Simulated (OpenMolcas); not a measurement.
## Multiconfigurational calculation, with input and output: Ti²⁺

System: Ti²⁺, among 6 point charges of −1 e at 1.86 Å, octahedron (Oh), whose field is part of the energies.
Method: state-averaged CASSCF, active space 2 electrons in the shell 3d, basis ANO-RCC-VDZP, DKH2 scalar Hamiltonian, spin-orbit coupling by RASSI with atomic mean-field integrals (OpenMolcas).

Log (extracts):
```
--- SEWARD ---
Basis set label: TI.ANO-RCC...5S4P2D1F.

      Electronic valence basis set:
      ------------------
      Associated Effective Charge  22.000000 au
      Associated Actual Charge     22.000000 au
      Nuclear Model: Point charge

      Shell  nPrim  nBasis  Cartesian Spherical Contaminant
         s      21       5        X
         p      15       4        X
         d      10       2                 X
         f       6       1                 X
                  Relativistic Douglas-Kroll-Hess integrals:
                    - DKH order of Hamiltonian: 2
                    - DKH order of Properties : 0
                  Atomic mean-field integrals
--- RASSCF ---
Wave function specifications:
      -----------------------------

      Number of closed shell electrons          18
      Number of electrons in active shells       2
      Max number of holes in RAS1 space          0
      Max nr of electrons in RAS3 space          0
      Number of inactive orbitals                9
      Number of active orbitals                  5
      Number of secondary orbitals              20
      Spin quantum number                      1.0
      State symmetry                             1
Orbital specifications:
      -----------------------

      Symmetry species                           1   2
                                                ag  au
      Frozen orbitals                            0   0
      Inactive orbitals                          3   6
      Active orbitals                            5   0
      RAS1 orbitals                              0   0
      RAS2 orbitals                              5   0
      RAS3 orbitals                              0   0
      Secondary orbitals                         7  13
      Deleted orbitals                           0   0
      Number of basis functions                 15  19
      Number of CSFs                            10
      Number of root(s) required                10
      Iter CI   SX   CI       RASSCF       Energy    max ROT     max BLB   max BLB  Level Ln srch  Step   QN
          iter iter root      energy       change     param      element    value   shift minimum  type update
 Nr of preliminary CI iterations:   1
        1   1    5    0  -855.45545889    0.00E+00  -7.33E-02    4  10 2 -5.30E-02*  0.61   0.00    SX    NO
        2   1    5    0  -855.46498080   -9.52E-03* -2.25E-02    5  11 2  2.20E-02*  0.65   0.00    SX    NO
        3   1    5    0  -855.46604626   -1.07E-03* -1.18E-02    8  15 1  5.92E-03*  0.65   0.00    SX    NO
        4   1    5    0  -855.46626852   -2.22E-04* -5.45E-03    8  15 1  2.74E-03*  0.66   0.00    SX    NO
        5   1    4    0  -855.46631751   -4.90E-05* -4.77E-03    8  15 1  1.29E-03*  0.66   1.89    LS   YES
        6   1    4    0  -855.46633145   -1.39E-05* -1.19E-04    5  11 2 -2.94E-04*  0.66   1.01    QN   YES
        7   1    4    0  -855.46633157   -1.25E-07* -6.05E-05    5  11 2 -8.27E-05   0.66   1.51    LS   YES
        8   1    4    0  -855.46633159   -1.61E-08*  4.37E-05    2  11 2 -4.58E-05   0.66   1.00    QN   YES
        9   1    3    0  -855.46633159   -4.14E-09   1.43E-05    3   9 1  1.16E-05   0.66   1.16    QN   YES
      Convergence after  9 iterations
       10   1    3    0  -855.46633159   -4.27E-10   1.43E-05    4   7 2  6.03E-06   0.66   1.16    QN   YES
      Natural orbitals and occupation numbers for root  1
      sym 1:   0.930362   0.930362   0.069638   0.069638  -0.000000
      Natural orbitals and occupation numbers for root  2
      sym 1:   0.930343   0.069657  -0.000000   0.930343   0.069657
      Natural orbitals and occupation numbers for root  3
      sym 1:   0.074267   0.925733   0.000000   0.925733   0.074267
::    RASSCF root number  1 Total energy:   -855.50949819
::    RASSCF root number  2 Total energy:   -855.50949819
::    RASSCF root number  3 Total energy:   -855.50949819
::    RASSCF root number  4 Total energy:   -855.47639457
::    RASSCF root number  5 Total energy:   -855.47639457
::    RASSCF root number  6 Total energy:   -855.47639457
::    RASSCF root number  7 Total energy:   -855.43576599
::    RASSCF root number  8 Total energy:   -855.42329054
::    RASSCF root number  9 Total energy:   -855.42329054
::    RASSCF root number 10 Total energy:   -855.42329054
--- RASSCF ---
Wave function specifications:
      -----------------------------

      Number of closed shell electrons          18
      Number of electrons in active shells       2
      Max number of holes in RAS1 space          0
      Max nr of electrons in RAS3 space          0
      Number of inactive orbitals                9
      Number of active orbitals                  5
      Number of secondary orbitals              20
      Spin quantum number                      0.0
      State symmetry                             1
Orbital specifications:
      -----------------------

      Symmetry species                           1   2
                                                ag  au
      Frozen orbitals                            0   0
      Inactive orbitals                          3   6
      Active orbitals                            5   0
      RAS1 orbitals                              0   0
      RAS2 orbitals                              5   0
      RAS3 orbitals                              0   0
      Secondary orbitals                         7  13
      Deleted orbitals                           0   0
      Number of basis functions                 15  19
      Number of CSFs                            15
      Number of root(s) required                15
      Iter CI   SX   CI       RASSCF       Energy    max ROT     max BLB   max BLB  Level Ln srch  Step   QN
          iter iter root      energy       change     param      element    value   shift minimum  type update
 Nr of preliminary CI iterations:   1
        1   1    3    0  -855.41037441    0.00E+00   1.58E-02    6  13 1 -8.00E-03*  0.65   0.00    SX    NO
        2   1    5    0  -855.41110165   -7.27E-04* -5.47E-03    6  12 2 -7.68E-03*  0.64   0.00    SX    NO
        3   1    5    0  -855.41123820   -1.37E-04*  2.67E-03    6  12 2 -2.82E-03*  0.64   0.00    SX    NO
        4   1    4    0  -855.41126918   -3.10E-05* -1.23E-03    6  12 2 -1.36E-03*  0.64   0.00    SX    NO
        5   1    4    0  -855.41127633   -7.15E-06*  1.13E-03    6  12 2 -6.28E-04*  0.64   1.93    LS   YES
        6   1    4    0  -855.41127849   -2.16E-06*  2.75E-05    6   9 2  6.06E-05   0.64   1.00    QN   YES
        7   1    4    0  -855.41127850   -7.09E-09   2.63E-05    6   9 2  2.22E-05   0.64   1.60    QN   YES
      Convergence after  7 iterations
        8   1    4    0  -855.41127850   -1.30E-09   2.63E-05    6   9 2 -2.06E-06   0.64   1.60    QN   YES
      Natural orbitals and occupation numbers for root  1
      sym 1:   0.920229   0.946007   0.000002   0.070676   0.063087
      Natural orbitals and occupation numbers for root  2
      sym 1:   0.863596   0.000020   0.100341   0.970211   0.065832
      Natural orbitals and occupation numbers for root  3
      sym 1:   0.158134   0.024604   0.000537   0.702307   1.114417
::    RASSCF root number  1 Total energy:   -855.45828951
::    RASSCF root number  2 Total energy:   -855.45828951
::    RASSCF root number  3 Total energy:   -855.45828951
::    RASSCF root number  4 Total energy:   -855.45641090
::    RASSCF root number  5 Total energy:   -855.45641090
::    RASSCF root number  6 Total energy:   -855.41335481
::    RASSCF root number  7 Total energy:   -855.41335481
::    RASSCF root number  8 Total energy:   -855.41335481
::    RASSCF root number  9 Total energy:   -855.41071500
::    RASSCF root number 10 Total energy:   -855.40212174
::    RASSCF root number 11 Total energy:   -855.40212174
::    RASSCF root number 12 Total energy:   -855.40212174
::    RASSCF root number 13 Total energy:   -855.37060417
::    RASSCF root number 14 Total energy:   -855.37060417
::    RASSCF root number 15 Total energy:   -855.28313414
--- RASSI ---
SPIN-FREE ENERGIES:
  (Shifted by EMIN (a.u.) =       -855.5094981942)

 SF State       Relative EMIN(au)   Rel lowest level(eV)    D:o, cm**(-1)      L_eff

     1             0.0000000000        0.0000000000              0.0000         2.9
     2             0.0000000000        0.0000000000              0.0000         2.9
     3             0.0000000000        0.0000000000              0.0000         2.9
     4             0.0331036224        0.9007954565           7265.4053         3.0
     5             0.0331036224        0.9007954565           7265.4053         3.0
     6             0.0331036224        0.9007954565           7265.4053         3.0
    11             0.0512086840        1.3934592792          11239.0070         2.7
    12             0.0512086840        1.3934592792          11239.0070         2.7
    13             0.0512086840        1.3934592792          11239.0070         2.7
    14             0.0530872944        1.4445788721          11651.3144         3.0
    15             0.0530872944        1.4445788721          11651.3144         3.0
     7             0.0737322085        2.0063556052          16182.3493         3.0
     9             0.0862076501        2.3458296638          18920.3922         1.1
    10             0.0862076501        2.3458296638          18920.3922         1.1
     8             0.0862076501        2.3458296638          18920.3922         1.1
    16             0.0961433828        2.6161947232          21101.0335         3.5
    17             0.0961433828        2.6161947232          21101.0335         3.5
    18             0.0961433828        2.6161947232          21101.0335         3.5
    19             0.0987831978        2.6880277488          21680.4059         3.6
    20             0.1073764587        2.9218622924          23566.4087         4.0
    21             0.1073764587        2.9218622924          23566.4087         4.0
    22             0.1073764587        2.9218622924          23566.4087         4.0
    23             0.1388940257        3.7794989818          30483.7151         3.3
    24             0.1388940257        3.7794989818          30483.7151         3.3
    25             0.2263640494        6.1596795798          49681.1663         1.3
     Dipole printing threshold changed to   1.00000000E+00
Eigenvalues of complex Hamiltonian:
   -----------------------------------
  (Shifted by EMIN (a.u.) =       -855.5094981942)

 SO State       Relative EMIN(au)   Rel lowest level(eV)    D:o, cm**(-1)     J-value

     1            -0.0004043618        0.0000000000              0.0000         2.3
     2            -0.0004043618        0.0000000000              0.0000         2.1
     3            -0.0003871023        0.0004696527              3.7880         2.2
     4            -0.0003871023        0.0004696527              3.7880         2.2
     5            -0.0003871023        0.0004696527              3.7880         2.1
     6             0.0003631084        0.0208839264            168.4402         3.1
     7             0.0003631084        0.0208839264            168.4402         3.1
     8             0.0003631084        0.0208839264            168.4402         2.2
     9             0.0007427778        0.0312152585            251.7680         3.1
    10             0.0328479866        0.9048424947           7298.0469         2.4
    11             0.0329429658        0.9074270115           7318.8924         2.4
    12             0.0329429658        0.9074270115           7318.8924         2.5
    13             0.0329429658        0.9074270115           7318.8924         2.4
    14             0.0332383620        0.9154651517           7383.7244         2.5
    15             0.0332383620        0.9154651517           7383.7244         2.8
    16             0.0332383620        0.9154651517           7383.7244         2.8
    17             0.0332511210        0.9158123415           7386.5247         2.6
    18             0.0332511210        0.9158123415           7386.5247         2.8
    19             0.0512267210        1.4049533351          11331.7129         2.2
    20             0.0512267210        1.4049533351          11331.7129         2.0
    21             0.0512267210        1.4049533351          11331.7129         2.2
    22             0.0530777052        1.4553211813          11737.9569         2.3
    23             0.0530777052        1.4553211813          11737.9569         2.4
    24             0.0737362849        2.0174697725          16271.9911         2.5
    25             0.0737362849        2.0174697725          16271.9911         2.7
    26             0.0737362849        2.0174697725          16271.9911         2.5
    27             0.0856940943        2.3428583416          18896.4269         0.4
    28             0.0859623107        2.3501568826          18955.2936         0.8
    29             0.0859623107        2.3501568826          18955.2936         1.1
    30             0.0859623107        2.3501568826          18955.2936         0.8
    31             0.0864528488        2.3635051052          19062.9543         1.1
    32             0.0864528488        2.3635051052          19062.9543         1.8
    33             0.0864528488        2.3635051052          19062.9543         1.8
    34             0.0864644518        2.3638208377          19065.5008         1.2
    35             0.0864644518        2.3638208377          19065.5008         1.9
    36             0.0961681937        2.6278731079          21195.2260         2.7
    37             0.0961681937        2.6278731079          21195.2260         3.0
    38             0.0961681937        2.6278731079          21195.2260         2.7
    39             0.0987987058        2.6994529885          21772.5567         2.9
    40             0.1073795860        2.9329506327          23655.8422         1.6
    41             0.1073795860        2.9329506327          23655.8422         3.7
Weights of the five most important spin-orbit-free states for each spin-orbit state.

 SO State  Total energy (au)           Spin-free states, spin, and weights
 -------------------------------------------------------------------------------------------------------
    1        -0.000404       3 1.0  0.6659    2 1.0  0.1667    1 1.0  0.1666    5 1.0  0.0004    6 1.0  0.0004
    2        -0.000404       1 1.0  0.4995    2 1.0  0.4994    4 1.0  0.0005    3 1.0  0.0002    6 1.0  0.0001
    3        -0.000387       3 1.0  0.4809    1 1.0  0.3684    2 1.0  0.1504    4 1.0  0.0001    6 1.0  0.0001
    4        -0.000387       3 1.0  0.4998    2 1.0  0.3632    1 1.0  0.1367    4 1.0  0.0001    5 1.0  0.0001
    5        -0.000387       1 1.0  0.4946    2 1.0  0.4860    3 1.0  0.0190    5 1.0  0.0001    6 1.0  0.0001
    6         0.000363       3 1.0  0.4998    2 1.0  0.2922    1 1.0  0.2077    4 1.0  0.0001    5 1.0  0.0001
    7         0.000363       3 1.0  0.4998    1 1.0  0.2922    2 1.0  0.2077    4 1.0  0.0001    6 1.0  0.0001
    8         0.000363       1 1.0  0.4998    2 1.0  0.4998    5 1.0  0.0001    6 1.0  0.0001    3 1.0  0.0001
    9         0.000743       1 1.0  0.3333    2 1.0  0.3333    3 1.0  0.3333   19 0.0  0.0000    9 1.0  0.0000
   10         0.032848       4 1.0  0.3333    6 1.0  0.3333    5 1.0  0.3333   12 0.0  0.0000    7 1.0  0.0000
   11         0.032943       6 1.0  0.4957    4 1.0  0.4952    5 1.0  0.0070   13 0.0  0.0012    7 1.0  0.0004
   12         0.032943       5 1.0  0.4954    6 1.0  0.4937    4 1.0  0.0088   12 0.0  0.0012    7 1.0  0.0004
```

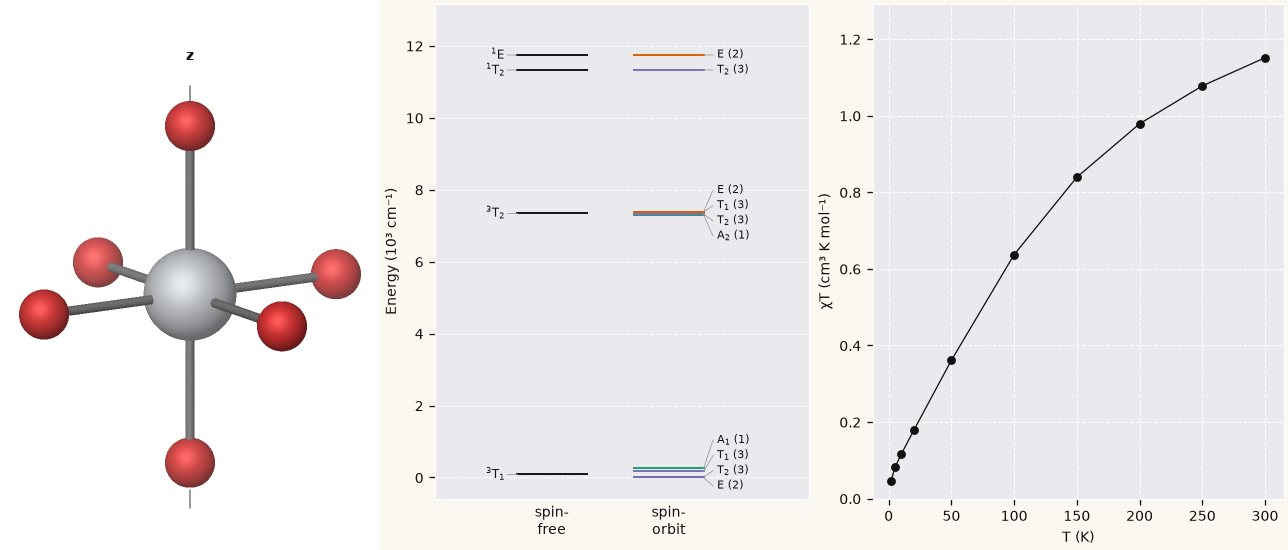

Fig. 1: Ti²⁺ (3d²) among 6 point charges of −1 e at 1.86 Å, arranged as: octahedron (Oh), with its levels and susceptibility. Labels give the representation in O, Td, D4 or D3 as the site allows (double group for half-integer spin) where it could be assigned and, in brackets, the degeneracy; spin-free states, where drawn, share the zero of the spin-orbit levels. Powder susceptibility by Van Vleck's formula. The ground level is E, doubly degenerate, 100 % from states of spin multiplicity 3. Its principal g values are all close to zero. The next level lies at 3.8 cm⁻¹ (T₂). The lowest spin-free state is ³T₁, from the free-ion F term; of the same spin there follows at 7,270 cm⁻¹ (³T₂) above it. χT is 0.0470 cm³ K mol⁻¹ at 2 K and 1.15 at 300 K, an effective moment of 3.03 μB.

Input file:
```
&GATEWAY
Coord
1

Ti 0.0 0.0 0.0
Basis=ANO-RCC-VDZP
Group=XYZ
NoMove
AngMom=0.0 0.0 0.0
AMFI
XField
3 Angstrom 0
1.860000 0.000000 0.000000 -1.000000
0.000000 1.860000 0.000000 -1.000000
0.000000 0.000000 1.860000 -1.000000
&SEWARD
&RASSCF
FileOrb=start.orb
Symmetry=1
Spin=3
nActEl=2 0 0
Inactive=3 6
Ras2=5 0
CIRoot=10 10 1
SDav=10
CIMx=300
Iter=120 100
PrWF=0.3
OrbListing=Nothing
MaxOrb=0
>>> COPY $Project.JobIph JOB001
&RASSCF
FileOrb=start.orb
Symmetry=1
Spin=1
nActEl=2 0 0
Inactive=3 6
Ras2=5 0
CIRoot=15 15 1
SDav=15
CIMx=300
Iter=120 100
PrWF=0.3
OrbListing=Nothing
MaxOrb=0
>>> COPY $Project.JobIph JOB002
&RASSI
NrOfJobIphs=2 10 15
1 2 3 4 5 6 7 8 9 10
1 2 3 4 5 6 7 8 9 10 11 12 13 14 15
IphNames
JOB001
JOB002
EJob
SpinOrbit
DIPRint=1.0
SOCoupling=1000.0
Subsets=2
Property=9
'ANGMOM' 1 'ANGMOM' 2 'ANGMOM' 3 'MLTPL  1' 1 'MLTPL  1' 2 'MLTPL  1' 3
'AMFI' 1 'AMFI' 2 'AMFI' 3
SOProperty=3
'ANGMOM' 1 'ANGMOM' 2 'ANGMOM' 3
```

The file start.orb holds starting orbitals from an earlier step. A driver script formed the levels outside the program, from RASSI's spin-orbit matrix and the active-space energies, averaged over the components of each term or state.

Run as:
```bash
OMP_NUM_THREADS=1 MOLCAS_MEM=1689 MOLCAS_PROJECT=a pymolcas a.inp > a.log  # once for each step of the input, in one work folder
```

Summary:

- outcome: converged
- energy of the lowest spin-free term: −855.50950 hartree
- energy of the lowest spin-orbit level: −855.50990 hartree
- largest spread among components of a term: 0.0 cm⁻¹
- hardware: 1 thread of Arm Neoverse V1, 24 GiB of memory available, shared host
- wall time: 5.2 s

Remarks:

Without dynamic correlation the splittings between terms come out too large, often by 20 to 50 %. Limits: point charges lack covalency, field too small at true ligand charges.
